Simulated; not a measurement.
# Single-point calculation, with input and output: C5H12N

- system: C5H12N (C6H12 ring rod), multiplicity 2
- method: UKS r2SCAN-D4/def2-TZVP

The geometry comes from this level: r2SCAN-D4/def2-SVP. Figures and captions count atoms from 1; the log counts them from 0 in places.

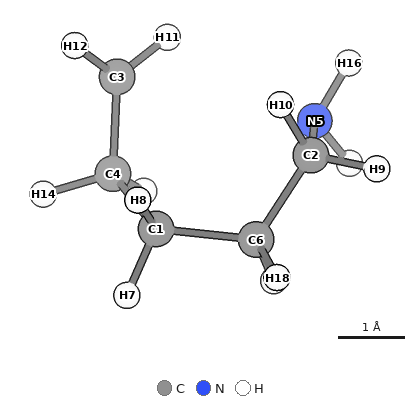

The input geometry (ball-and-stick view, seen at a tilt; atoms are numbered from 1 in the order of the input).

**Input**
```yaml
crystal:
  periodic: [false, false, false]
  atoms:
    - {symbol: C, position_ang: [-0.452180, -0.406863, 1.280587]}
    - {symbol: C, position_ang: [1.320978, -0.473854, -0.634647]}
    - {symbol: C, position_ang: [-0.784755, 1.889568, 0.204318]}
    - {symbol: C, position_ang: [-1.411735, 0.596841, 0.595057]}
    - {symbol: N, position_ang: [0.564047, -0.084067, -1.820939]}
    - {symbol: C, position_ang: [0.441933, -1.239178, 0.357640]}
    - {symbol: H, position_ang: [-1.051965, -1.108999, 1.887176]}
    - {symbol: H, position_ang: [0.181537, 0.144988, 2.000201]}
    - {symbol: H, position_ang: [2.215146, -1.094786, -0.866034]}
    - {symbol: H, position_ang: [1.702205, 0.444713, -0.151831]}
    - {symbol: H, position_ang: [-0.455985, 2.061775, -0.822090]}
    - {symbol: H, position_ang: [-0.538117, 2.631287, 0.972038]}
    - {symbol: H, position_ang: [-1.859224, 0.111920, -0.289500]}
    - {symbol: H, position_ang: [-2.235846, 0.795560, 1.306917]}
    - {symbol: H, position_ang: [0.302180, -0.919745, -2.346207]}
    - {symbol: H, position_ang: [1.150824, 0.466482, -2.448129]}
    - {symbol: H, position_ang: [-0.182851, -1.950513, -0.217043]}
    - {symbol: H, position_ang: [1.093788, -1.865127, 0.992485]}
basis:
  gaussian: {orbitals: def2-TZVP, initial_orbitals: start.molden}
magnetization: {spin_polarized: true, initial_magnetization: 1}
hamiltonian: {xc: r2scan, dispersion: d4}
scf: {omitted_lower_state_checks: [starts]}
output: {forces: true, orbitals: {seedname: orbitals}}
```

Command:
```bash
dft run in.yaml --threads 4 --pin off --events-out ev --progress --plain --max-ram 8704MiB
```

**What the program printed**
```
Functional definition: r2SCAN
  name "r2SCAN"
  cite "Furness, Kaplan, Ning, Perdew & Sun, J. Phys. Chem. Lett. 11, 8208 (2020) doi:10.1021/acs.jpclett.0c02405"
  cite "Furness, Kaplan, Ning, Perdew & Sun, J. Phys. Chem. Lett. 11, 9248 (2020) doi:10.1021/acs.jpclett.0c03077"
  parent r2scan
  parameter k0 = 0.174
  parameter k1 = 0.065
  parameter a1 = 4.9479
  exchange = r2scan_x(k0 = k0, k1 = k1, a1 = a1)
  correlation = r2scan_c
these checks for a lower state are left out or cut short: starts
1583 factors; their error is unknown
mean field evaluation 1: about -6867.3966 eV, gradient 3.7e0 eV
mean field evaluation 2: about -6867.4417 eV, gradient 4.1e-2 eV
mean field evaluation 4: about -6867.3791 eV, gradient 7.5e-4 eV
mean field -6867.37912128 eV, -252.3715278304 hartree, gradient 1.7e-5 eV, S^2 0.756982; 0 other end points of the search recorded, 0 dependent functions left out
the calculation of the forces begins
reference -6867.37913748 eV, -252.3715284257 hartree; 25, 24 occupied and 233, 234 virtual orbitals, 1583 factors
Total energy: -6867.48100510 eV, -252.3752719915 hartree
Atom 0 at    -0.452180    -0.406863     1.280587 Å, force     0.049260    -0.016567     0.296927 eV/Å
Atom 1 at     1.320978    -0.473854    -0.634647 Å, force     0.404318     0.009367     0.317675 eV/Å
Atom 2 at    -0.784755     1.889568     0.204318 Å, force     0.140620     0.144751    -0.031812 eV/Å
Atom 3 at    -1.411735     0.596841     0.595057 Å, force    -0.255355    -0.011152    -0.073405 eV/Å
Atom 4 at     0.564047    -0.084067    -1.820939 Å, force     0.037789    -0.079319    -0.399546 eV/Å
Atom 5 at     0.441933    -1.239178     0.357640 Å, force    -0.009413    -0.273640    -0.027823 eV/Å
Atom 6 at    -1.051965    -1.108999     1.887176 Å, force     0.130243     0.169837    -0.162958 eV/Å
Atom 7 at     0.181537     0.144988     2.000201 Å, force    -0.148973    -0.124822    -0.203287 eV/Å
Atom 8 at     2.215146    -1.094786    -0.866034 Å, force    -0.263290     0.162521     0.020092 eV/Å
Atom 9 at     1.702205     0.444713    -0.151831 Å, force    -0.130841    -0.216930    -0.141881 eV/Å
Atom 10 at    -0.455985     2.061775    -0.822090 Å, force    -0.116941    -0.033785     0.349564 eV/Å
Atom 11 at    -0.538117     2.631287     0.972038 Å, force    -0.080934    -0.243216    -0.252675 eV/Å
Atom 12 at    -1.859224     0.111920    -0.289500 Å, force     0.124700     0.130073     0.225039 eV/Å
Atom 13 at    -2.235846     0.795560     1.306917 Å, force     0.211553    -0.042795    -0.170920 eV/Å
Atom 14 at     0.302180    -0.919745    -2.346207 Å, force     0.045405     0.169726     0.131314 eV/Å
Atom 15 at     1.150824     0.466482    -2.448129 Å, force    -0.118431    -0.100026     0.143208 eV/Å
Atom 16 at    -0.182851    -1.950513    -0.217043 Å, force     0.131797     0.188435     0.131778 eV/Å
Atom 17 at     1.093788    -1.865127     0.992485 Å, force    -0.151506     0.167541    -0.151291 eV/Å
Dipole moment:     0.229748    -0.219910    -0.122475 e Å
Checks for a lower state left out: starts
```

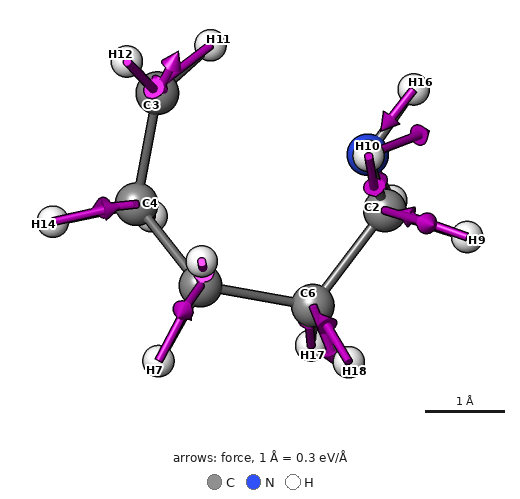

Forces on the atoms as pink arrows (ball-and-stick view, seen at a tilt; atoms are numbered from 1 in the order of the input). The largest act on C2 (0.51 eV/Å); N5 (0.41 eV/Å); H11 (0.37 eV/Å); H12 (0.36 eV/Å), among others. The geometry is not a stationary point of this energy.

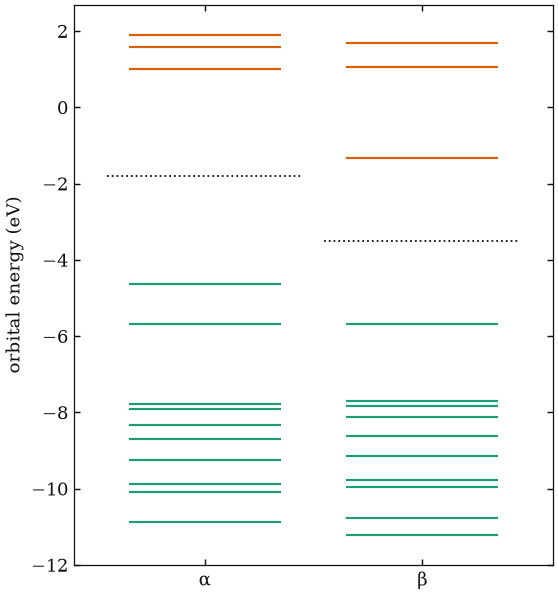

Orbital energies near the frontier for α and β spins; the dotted line parts filled from empty levels, and levels within 0.02 eV of each other stand side by side. α: highest filled −4.63 eV, lowest empty 1.00 eV, 5.63 eV apart; β: highest filled −5.67 eV, lowest empty −1.34 eV, 4.33 eV apart.

**Summary**

| quantity | value |
| --- | --- |
| outcome | converged |
| total energy | −6867.4810 eV |
| mean-field energy | −6867.3791 eV |
| dispersion energy | −0.1019 eV |
| ⟨S²⟩ | 0.757 |
| SCF solution under orbital rotations | stable |
| HOMO (either spin) | −4.63 eV |
| LUMO (either spin) | −1.34 eV |
| largest force (length of the vector) | 0.514 eV/Å |
| dipole moment | 1.64 D |
| hardware | 4 threads of Intel Xeon, 54 GiB of memory available, shared host |
| wall time | 4.9 s (CPU time 18 s) |
| peak memory | 0.59 GiB |
